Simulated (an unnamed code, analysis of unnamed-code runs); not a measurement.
**Charge state +1 of V_F in NaF (Fm-3m)**

Wanted: the geometry of V_F at charge +1 in NaF (Fm-3m), and the states that it brings. We take a cell of 54 host atoms with 1 F taken out.

Method: plane-wave PAW DFT, PBEsol; relaxation and single points of a defect supercell at fixed charge in a uniform background, in the unnamed code.

## Step 1: The starting structure

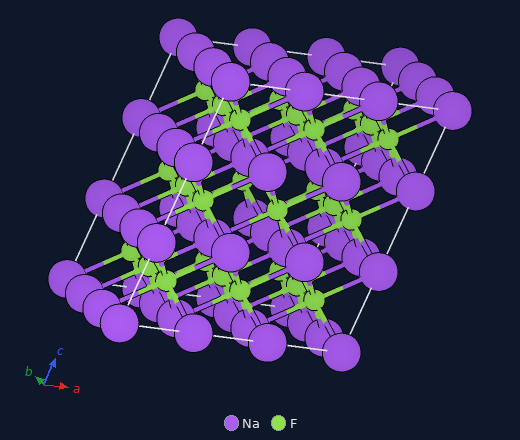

The cell as given, from a free direction (sodium purple, fluorine green). Bonds to atoms that aren't drawn are left out. Some periodic images of atoms are drawn too.

The cell holds 53 atoms: 27 Na and 26 F. Its edges and angles: a = 9.817 Å, b = 9.817 Å, c = 9.817 Å, α = 60.0°, β = 60.0°, γ = 60.0°. It derives from NaF (space group Fm-3m). Nearest the centre at fractional (0.500, 0.500, 0.500): Na46 at 2.31 Å, Na50 at 2.31 Å, Na34 at 2.31 Å, Na44 at 2.31 Å, Na28 at 2.31 Å, Na32 at 2.31 Å, F29 at 3.27 Å, F24 at 3.27 Å. The cell carries charge +1.

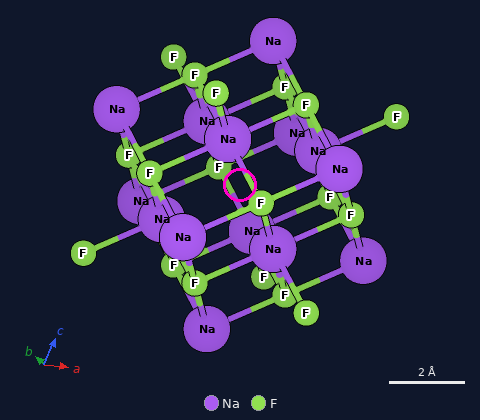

The atoms within 5 Å of the centre. A ring marks the centre wherever it is empty.

The host's dielectric constants go in as inputs: 1.89 for the electrons alone, 5.29 with the ions, from a response run on this crystal (DFPT, PBEsol) at that run's own cell.

The cell's shortest repeat is 9.8 Å.

## Step 2: Relaxation, PBEsol

Random displacements of about 0.05 Å break the site symmetry at the start, so that the relaxation can reach a distorted minimum if there is one. Forces are taken at the zone centre alone. The cell holds 1 electron fewer than the neutral one, with a uniform background that keeps it neutral on the whole.

Input file qp1.relax_smeared/input.yaml:

```yaml
crystal:
  lattice:
    - [0.0, 6.94172331, 6.94172331]
    - [6.94172331, 0.0, 6.94172331]
    - [6.94172331, 6.94172331, 0.0]
  atoms:
    - { symbol: Na, position: [0.0, 0.0, 0.0] }
    - { symbol: F, position: [0.16666667, 0.16666667, 0.16666667] }
    - { symbol: Na, position: [0.0, 0.0, 0.33333333] }
    - { symbol: F, position: [0.16666667, 0.16666667, 0.5] }
    - { symbol: Na, position: [0.0, 0.0, 0.66666667] }
    - { symbol: F, position: [0.16666667, 0.16666667, 0.83333333] }
    - { symbol: Na, position: [0.0, 0.33333333, 0.0] }
    - { symbol: F, position: [0.16666667, 0.5, 0.16666667] }
    - { symbol: Na, position: [0.0, 0.33333333, 0.33333333] }
    - { symbol: F, position: [0.16666667, 0.5, 0.5] }
    - { symbol: Na, position: [0.0, 0.33333333, 0.66666667] }
    - { symbol: F, position: [0.16666667, 0.5, 0.83333333] }
    - { symbol: Na, position: [0.0, 0.66666667, 0.0] }
    - { symbol: F, position: [0.16666667, 0.83333333, 0.16666667] }
    - { symbol: Na, position: [0.0, 0.66666667, 0.33333333] }
    - { symbol: F, position: [0.16666667, 0.83333333, 0.5] }
    - { symbol: Na, position: [0.0, 0.66666667, 0.66666667] }
    - { symbol: F, position: [0.16666667, 0.83333333, 0.83333333] }
    - { symbol: Na, position: [0.33333333, 0.0, 0.0] }
    - { symbol: F, position: [0.5, 0.16666667, 0.16666667] }
    - { symbol: Na, position: [0.33333333, 0.0, 0.33333333] }
    - { symbol: F, position: [0.5, 0.16666667, 0.5] }
    - { symbol: Na, position: [0.33333333, 0.0, 0.66666667] }
    - { symbol: F, position: [0.5, 0.16666667, 0.83333333] }
    - { symbol: Na, position: [0.33333333, 0.33333333, 0.0] }
    - { symbol: F, position: [0.5, 0.5, 0.16666667] }
    - { symbol: Na, position: [0.33333333, 0.33333333, 0.33333333] }
    - { symbol: Na, position: [0.33333333, 0.33333333, 0.66666667] }
    - { symbol: F, position: [0.5, 0.5, 0.83333333] }
    - { symbol: Na, position: [0.33333333, 0.66666667, 0.0] }
    - { symbol: F, position: [0.5, 0.83333333, 0.16666667] }
    - { symbol: Na, position: [0.33333333, 0.66666667, 0.33333333] }
    - { symbol: F, position: [0.5, 0.83333333, 0.5] }
    - { symbol: Na, position: [0.33333333, 0.66666667, 0.66666667] }
    - { symbol: F, position: [0.5, 0.83333333, 0.83333333] }
    - { symbol: Na, position: [0.66666667, 0.0, 0.0] }
    - { symbol: F, position: [0.83333333, 0.16666667, 0.16666667] }
    - { symbol: Na, position: [0.66666667, 0.0, 0.33333333] }
    - { symbol: F, position: [0.83333333, 0.16666667, 0.5] }
    - { symbol: Na, position: [0.66666667, 0.0, 0.66666667] }
    - { symbol: F, position: [0.83333333, 0.16666667, 0.83333333] }
    - { symbol: Na, position: [0.66666667, 0.33333333, 0.0] }
    - { symbol: F, position: [0.83333333, 0.5, 0.16666667] }
    - { symbol: Na, position: [0.66666667, 0.33333333, 0.33333333] }
    - { symbol: F, position: [0.83333333, 0.5, 0.5] }
    - { symbol: Na, position: [0.66666667, 0.33333333, 0.66666667] }
    - { symbol: F, position: [0.83333333, 0.5, 0.83333333] }
    - { symbol: Na, position: [0.66666667, 0.66666667, 0.0] }
    - { symbol: F, position: [0.83333333, 0.83333333, 0.16666667] }
    - { symbol: Na, position: [0.66666667, 0.66666667, 0.33333333] }
    - { symbol: F, position: [0.83333333, 0.83333333, 0.5] }
    - { symbol: Na, position: [0.66666667, 0.66666667, 0.66666667] }
    - { symbol: F, position: [0.83333333, 0.83333333, 0.83333333] }
  host:
    repeats: [3, 3, 3]
    atoms:
      - { symbol: Na, position: [0.0, 0.0, 0.0] }
      - { symbol: F, position: [0.5, 0.5, 0.5] }
total_charge: 1
basis:
  ecutwfc: 420
  xc_grid: 2
hamiltonian:
  xc: pbesol
  pseudopotentials: { kind: paw, paw: { folder: soft_1 }, xc_functional: pbe }
kpoints:
  mp_grid: { grid: [1, 1, 1] }
scf:
  occupations: { method: fermi_dirac, width: 0.01 }
  max_iter: 80
output:
  forces: true
  charged_corrections:
    epsilon: 1.89
    static_epsilon: 5.29
    defect_position: [0.5, 0.5, 0.5]
relax:
  f_tol: 0.01
  max_steps: 80
  random_displacement: { amplitude: 0.05, seed: 2498 }
checkpoint:
  write: "../qp1.relax_smeared.run"
  compress: false
  write_wavefunctions: true
  write_every: 100000
```

Run with:

```console
dft run input.yaml --threads 4 --pin off --max-ram 7536MiB --backend cpu --events-out ev --progress --plain --runs-dir out
```

Numbers of over 12 decimals in the logs are rounded to 6 here.

What it wrote:

```text
[... repeated set-up lines and file paths are left out, and long positions are rounded to six places ...]
Engine: dft, aarch64-unknown-linux-gnu
Pseudopotentials: kind: paw
Pseudopotential: Na, paw, valence charge 9, recommended cutoff 420 eV (normal), soft_1/Na.paw
Pseudopotential: F, paw, valence charge 7, recommended cutoff 420 eV (normal), soft_1/F.paw
Functional definition: PBEsol
  exchange = pbesol_x
  correlation = pbesol_c
Crystal: 53 atoms, lattice volume = 669.009 Å³
Basis set: ecut = 420 eV, 13107 PW (Γ), exchange–correlation on 144×144×144 points (8 copies of the dense FFT grid, shifted against one another)
Bands: 265, of which v1, the nominal top of the filled ones, is band 212 counted from 1 (211 counted from 0)
Symmetry: 1 space group operations
k-points: 1
Non-local potential: Na, projectors of the file, l = 0: 3, l = 1: 2, l = 2: 1
Non-local potential: F, projectors of the file, l = 0: 2, l = 1: 2, l = 2: 1
PAW form: soft (Blöchl's): semilocal exchange-correlation on the pseudo side does not see the compensation charge
PAW frozen core: Na, regenerated for the run's functional, and the local potential with it (the file was generated under x = pbe(κ = 0.804, μ = 0.219515), c = pbe(β = 0.066725))
PAW frozen core: F, regenerated for the run's functional, and the local potential with it (the file was generated under x = pbe(κ = 0.804, μ = 0.219515), c = pbe(β = 0.066725))
PAW one-centre angular grid: Na, 110 points (default); XC on 64 Gauss nodes
PAW one-centre angular grid: F, 110 points (default); XC on 64 Gauss nodes
Initial density: superposition of atomic densities (chi_scale 0.1, normalization cell, long waves kept (reshape's long-wave potential 0.40 eV rms))
Initial wavefunctions: pseudopotential atomic-orbital guess
Functional: x = pbesol(κ = 0.804, μ = 0.123457), c = pbesol(β = 0.046)
SCF iter   1: F=—  HF=-60806.682289 eV  |F-HF|=—  |Δ(HF+E_count)|=         —  Δρ=2.13e-1  dr2=2.18e2  ethr=3.10e-3  ⟨swp⟩=6.0  Hψ=986  notcnv=0
preconditioner: auto → Resta (q_TF=auto, 2.529 Å⁻¹)  ε∞=3.1  [insulator: Δε(μ)=0.782 eV  Ē_g=14.272 eV  σ=0.010 eV  W_gap=1.00  n_scr=168 (ndim 8)  ℏωp=20.7 eV  f_vac=0.000  D(μ)=0.00/eV (n_scr^D=0)  ε∞_Penn≈3.1]
SCF iter   2: F=—  HF=-60741.973901 eV  |F-HF|=—  |Δ(HF+E_count)|=    6.47e1  Δρ=6.17e-2  dr2=2.77e1  ethr=3.10e-3  ⟨swp⟩=3.0  Hψ=527  notcnv=0  defer=48
SCF iter   3: F=—  HF=-60732.657992 eV  |F-HF|=—  |Δ(HF+E_count)|=    9.32e0  Δρ=1.74e-2  dr2=2.44e0  ethr=3.10e-3  ⟨swp⟩=3.0  Hψ=498  notcnv=0  defer=48
SCF iter   4: F=—  HF=-60731.879294 eV  |F-HF|=—  |Δ(HF+E_count)|=   7.79e-1  Δρ=4.06e-3  dr2=8.57e-2  ethr=5.75e-4  ⟨swp⟩=3.0  Hψ=303  notcnv=0  defer=48
SCF iter   5: F=—  HF=-60731.891688 eV  |F-HF|=—  |Δ(HF+E_count)|=   1.24e-2  Δρ=1.46e-3  dr2=1.15e-2  ethr=2.02e-5  ⟨swp⟩=3.0  Hψ=613  notcnv=0  defer=48
SCF iter   6: F=—  HF=-60731.902955 eV  |F-HF|=—  |Δ(HF+E_count)|=   1.13e-2  Δρ=2.55e-4  dr2=9.13e-4  ethr=2.70e-6  ⟨swp⟩=3.0  Hψ=410  notcnv=0  defer=48
SCF iter   7: F=—  HF=-60731.904896 eV  |F-HF|=—  |Δ(HF+E_count)|=   1.94e-3  Δρ=1.05e-4  dr2=1.21e-4  ethr=2.15e-7  ⟨swp⟩=3.0  Hψ=455  notcnv=0  defer=48
SCF iter   8: F=—  HF=-60731.904994 eV  |F-HF|=—  |Δ(HF+E_count)|=   9.78e-5  Δρ=4.95e-5  dr2=1.55e-5  ethr=2.85e-8  ⟨swp⟩=2.0  Hψ=434  notcnv=0  defer=48
SCF iter   9: F=-60731.905010 eV  HF=-60731.905009 eV  |F-HF|=1.64e-6  |Δ(HF+E_count)|=   1.49e-5  Δρ=1.21e-5  dr2=1.07e-6  ethr=5.90e-10  ⟨swp⟩=5.0  Hψ=906  notcnv=0
SCF 1 converged in 9 iterations: F = -60731.905010 eV  dr2 = 1.07e-6
  greatest PAW one-centre occupation: 0.999 electrons in one spin orbital (limit 2), on the Na atom at site 4 (counted from 0), in its partial waves of l = 0
relax step   1: F+E_penalty+E_count = -60731.90501037 eV  Δ(F+E_penalty+E_count) = +0.000e0 eV  max|allowed force component| = 1.271e0 eV/Å  Δτ_max = 0.0000 Å  (9 SCF iters, dr2 threshold 2.50e-6 eV, accepted)
[... the SCF cycles and remarks between the steps are left out from here to the last step ...]
relax step   2: F+E_penalty+E_count = -60732.76492957 eV  Δ(F+E_penalty+E_count) = -8.599e-1 eV  max|allowed force component| = 3.377e-1 eV/Å  Δτ_max = 0.1934 Å  (6 SCF iters, dr2 threshold 1.00e-4 eV, accepted)
relax step   3: F+E_penalty+E_count = -60732.92202097 eV  Δ(F+E_penalty+E_count) = -1.571e-1 eV  max|allowed force component| = 2.163e-2 eV/Å  Δτ_max = 0.0702 Å  (6 SCF iters, dr2 threshold 7.13e-6 eV, accepted)
SCF iter   1: F=—  HF=-60732.923615 eV  |F-HF|=—  |Δ(HF+E_count)|=         —  Δρ=9.12e-4  dr2=2.95e-3  ethr=6.23e-6  ⟨swp⟩=6.0  Hψ=575  notcnv=0  defer=44
SCF iter   2: F=—  HF=-60732.922649 eV  |F-HF|=—  |Δ(HF+E_count)|=   9.66e-4  Δρ=4.74e-4  dr2=8.33e-4  ethr=6.97e-7  ⟨swp⟩=1.0  Hψ=305  notcnv=0  defer=44
SCF iter   3: F=—  HF=-60732.922274 eV  |F-HF|=—  |Δ(HF+E_count)|=   3.75e-4  Δρ=7.64e-5  dr2=2.52e-5  ethr=1.97e-7  ⟨swp⟩=2.0  Hψ=410  notcnv=0  defer=44
SCF iter   4: F=—  HF=-60732.923146 eV  |F-HF|=—  |Δ(HF+E_count)|=   8.71e-4  Δρ=3.01e-5  dr2=3.76e-6  ethr=5.94e-9  ⟨swp⟩=2.0  Hψ=406  notcnv=0  defer=44
SCF iter   5: F=—  HF=-60732.923145 eV  |F-HF|=—  |Δ(HF+E_count)|=   2.73e-7  Δρ=9.30e-6  dr2=4.92e-7  ethr=8.86e-10  ⟨swp⟩=2.0  Hψ=318  notcnv=0  defer=44
SCF iter   6: F=—  HF=-60732.923145 eV  |F-HF|=—  |Δ(HF+E_count)|=   1.06e-8  Δρ=5.15e-6  dr2=1.17e-7  ethr=2.36e-11  ⟨swp⟩=4.0  Hψ=771  notcnv=0
SCF iter   7: F=-60732.923145 eV  HF=-60732.923145 eV  |F-HF|=4.34e-9  |Δ(HF+E_count)|=   1.71e-8  Δρ=7.49e-7  dr2=3.32e-9  ethr=2.36e-11  ⟨swp⟩=3.0  Hψ=666  notcnv=0
SCF 4 converged in 7 iterations: F = -60732.923145 eV  dr2 = 3.32e-9
relax step   4: F+E_penalty+E_count = -60732.92314531 eV  Δ(F+E_penalty+E_count) = -1.124e-3 eV  max|allowed force component| = 9.284e-4 eV/Å  Δτ_max = 0.0057 Å  (7 SCF iters, accepted)
NSCF: frozen V_eff on 1 k-points
the band table was solved once a step of the walk had ended and its energy, with any forces and stress, was formed, with the checks that follow a solve (947 applications of the Hamiltonian). They found nothing against the state; [...]
SCF converged after 7 iterations
Free energy (F): -60732.923145 eV
Harris-Foulkes:  -60732.923145 eV  (|F-HF|=4.34e-9)
Internal energy: -60732.923145 eV  (E = F + TS)
E sigma→0 (E₀):  -60732.923145 eV
Fermi energy:    3.649427 eV
--- Per-component energies (eV) ---
  E_band       = -6303.222294
  E_kinetic    = 8223.119199
  E_local      = -50318.672768  (includes V_loc(G=0)·N_el)
  E_nonlocal   = 9802.603997
  E_hartree    = 17176.339100
  E_xc         = -2979.439995
  E_vxc        = -3848.182809  (∫ρ·V_xc dr)
  E_paw        = -12798.929989  (= ΣΔE_a)
  E_vpaw       = -4514.784805  (= ΣTr[D̂ρ^β])
  E_aug_tail   = 0.019474  (compensation charges beyond the density's cutoff)
  E_ewald      = -29840.542406
  E_core_change = 2.580242  (= ΣΔE_core)
  E_smearing   = -0.000000  (= −TS)
  E_closure    = 0.000000  (closes the sum)
  E_deformation_potential = 12.747665  (in the stress; not in F)
  Σ components = -60732.923145   (vs F -60732.923145, Δ=0.00e0)
--- Forces (eV/Å), atoms counted from 1 ---
  atom   1  Na    -0.00019437    -0.00010269     0.00007856
  atom   2  F      0.00012765    -0.00019807     0.00005545
  [... 7 atoms left out ...]
  atom  10  F      0.00009047     0.00015184     0.00037950
  [... 1 atom left out ...]
  atom  12  F      0.00031006    -0.00007874    -0.00013318
  [... 3 atoms left out ...]
  atom  16  F      0.00003828    -0.00015219    -0.00019993
  [... 9 atoms left out ...]
  atom  26  F      0.00063577     0.00041597    -0.00023222
  [... 1 atom left out ...]
  atom  28  Na     0.00010794    -0.00011165     0.00035938
  [... 3 atoms left out ...]
  atom  32  Na    -0.00004316     0.00008298    -0.00010182
  [... 1 atom left out ...]
  atom  34  Na     0.00024682    -0.00029752    -0.00092816
  [... 9 atoms left out ...]
  atom  44  Na    -0.00007876     0.00024292     0.00011124
  [... 1 atom left out ...]
  atom  46  Na    -0.00034520    -0.00015373     0.00045048
  [... 3 atoms left out ...]
  atom  50  Na     0.00012652    -0.00000119     0.00018767
  [... 3 atoms left out ...]
  max |Σ_I F_I| component: 1.18e-5 eV/Å
--- Charged-cell corrections in eV (Makov–Payne, q = +1.000 e, ε = 5.290) ---
  F (periodic)     = -60732.923145  (uncorrected; the corrections below are reported, never added to it)
  E_corr1          = +0.449464  (monopole, q²α_M/2εL)
  F Makov-Payne    = -60732.473681  (F + E_corr1; no measured alignment; for a localised charge, not one spread in a band: unchecked)
  no potential alignment in this run, which stands beside a crystal: run the host's input off dft write-host-input, and read the two finished runs by dft place-levels (neither reads a slab, a wire or a sheet, whose cell leaves a vacuum)
--- Band table (eV) ---
  k-point 0: bands = ["-46.1940", "-46.1924", "-46.1922", "-46.1920", [... 257 left out ...] "14.8572", "14.8572", "14.8573", "15.0451"]
--- Relaxed structure (4 steps of the walk, 4 accepted, 0 SCFs on fresh bases) ---
  F+E_penalty+E_count = -60732.92314531 eV   max|allowed force component| = 9.284e-4 eV/Å
  atoms:
    - { symbol: Na, position: [-0.000170, 0.000401, 0.000373] }
    - { symbol: F, position: [0.166268, 0.166825, 0.166800] }
    [... 7 atoms left out ...]
    - { symbol: F, position: [0.173527, 0.500396, 0.500357] }
    [... 1 atom left out ...]
    - { symbol: F, position: [0.173579, 0.500412, 0.826615] }
    [... 3 atoms left out ...]
    - { symbol: F, position: [0.173571, 0.826694, 0.500351] }
    [... 9 atoms left out ...]
    - { symbol: F, position: [0.499839, 0.500415, 0.174026] }
    [... 1 atom left out ...]
    - { symbol: Na, position: [0.319644, 0.320218, 0.680550] }
    [... 3 atoms left out ...]
    - { symbol: Na, position: [0.319660, 0.680564, 0.320193] }
    [... 1 atom left out ...]
    - { symbol: Na, position: [0.319713, 0.680606, 0.680495] }
    [... 9 atoms left out ...]
    - { symbol: Na, position: [0.679993, 0.320255, 0.320172] }
    [... 1 atom left out ...]
    - { symbol: Na, position: [0.679973, 0.320225, 0.680570] }
    [... 3 atoms left out ...]
    - { symbol: Na, position: [0.680016, 0.680568, 0.320193] }
    [... 3 atoms left out ...]
```

Wall time 18 s (4 threads of Arm Neoverse V2, shared host); peak memory 0.9 GiB; 65 s of CPU time.

Step by step:

| step | energy less that of the first step (eV) | largest force component (eV/Å) |
| --- | --- | --- |
| 1 | 0.0000 | 1.2707 |
| 2 | -0.8599 | 0.3377 |
| 3 | -1.0170 | 0.0216 |
| 4 | -1.0181 | 0.0009 |

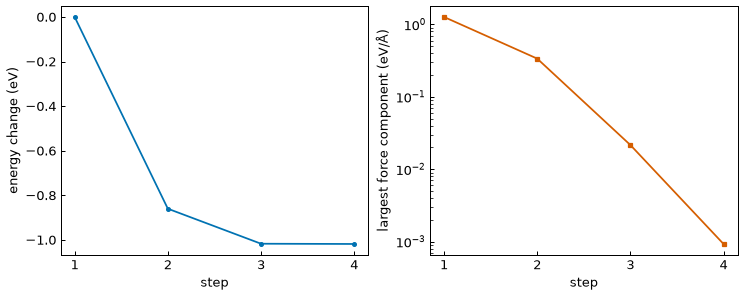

Energy and largest force along the relaxation.

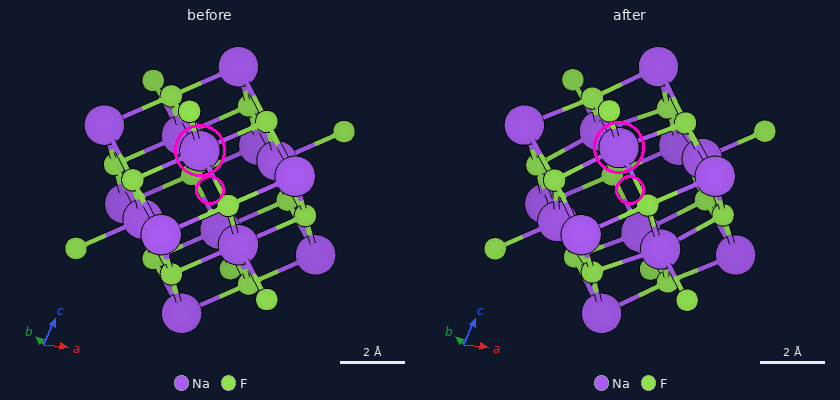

Before and after: the atoms that start within 5 Å of the centre. Na28, which moves most, is ringed if it is among them. A ring with no atom in it marks the empty centre.

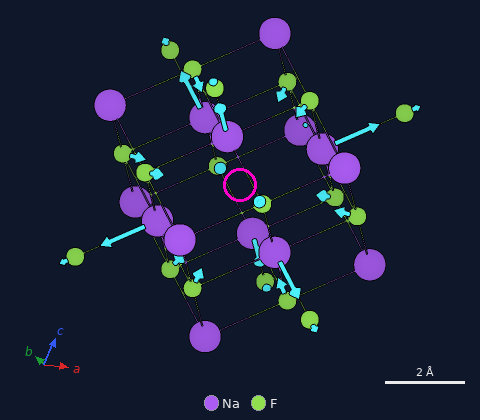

Displacements in the relaxation from the typed sites near the centre, exaggerated, the mean shift taken out; the longest in the cell stands for 0.19 Å. A ring marks the centre wherever it is empty.

The atoms that moved most (Å, from the sites as typed, ahead of the random displacement, the mean shift of all atoms taken out):

| atom | dx | dy | dz | length |
| --- | --- | --- | --- | --- |
| Na28 | 0.000 | 0.000 | -0.188 | 0.188 |
| Na46 | 0.000 | 0.188 | 0.000 | 0.188 |
| Na44 | -0.187 | 0.000 | 0.000 | 0.187 |
| Na32 | 0.000 | -0.187 | 0.000 | 0.187 |
| Na50 | 0.000 | 0.000 | 0.187 | 0.187 |
| Na34 | 0.187 | 0.000 | 0.001 | 0.187 |
| F31 | 0.000 | 0.049 | -0.049 | 0.070 |
| F12 | -0.049 | 0.000 | 0.049 | 0.069 |

The largest force component ends at 0.0009 eV/Å, within the tolerance of 0.01 eV/Å. The energy fell by 1.02 eV, counted from the randomly displaced start.

Neighbours of the ideal centre at the end:

| atom | distance (Å) |
| --- | --- |
| Na44 | 2.496 |
| Na28 | 2.500 |
| Na32 | 2.500 |
| Na46 | 2.503 |
| Na50 | 2.503 |
| Na34 | 2.507 |
| F22 | 3.198 |
| F26 | 3.199 |
| F39 | 3.200 |
| F43 | 3.201 |
| F10 | 3.201 |
| F31 | 3.203 |
| F24 | 3.203 |
| F45 | 3.205 |
| F12 | 3.205 |
| F16 | 3.206 |

(Continued in part 2 of 2.)

[Logs are printed without paths, hosts, clocks, repeated set-up lines and the standing remarks that a program may print on its own settings, such as how far it seeks lower states.]

[Hosts, paths, dates, database ids (printed as entryN), source tags and the programs' standing remarks are cut or masked in the printed files.]

[A defect's name tells the site on which it was built; relaxed atoms can leave that site.]

[For some hosts the program warned that the k-mesh of the response run may be too coarse for force constants and the static dielectric constant; such warnings are not shown here.]
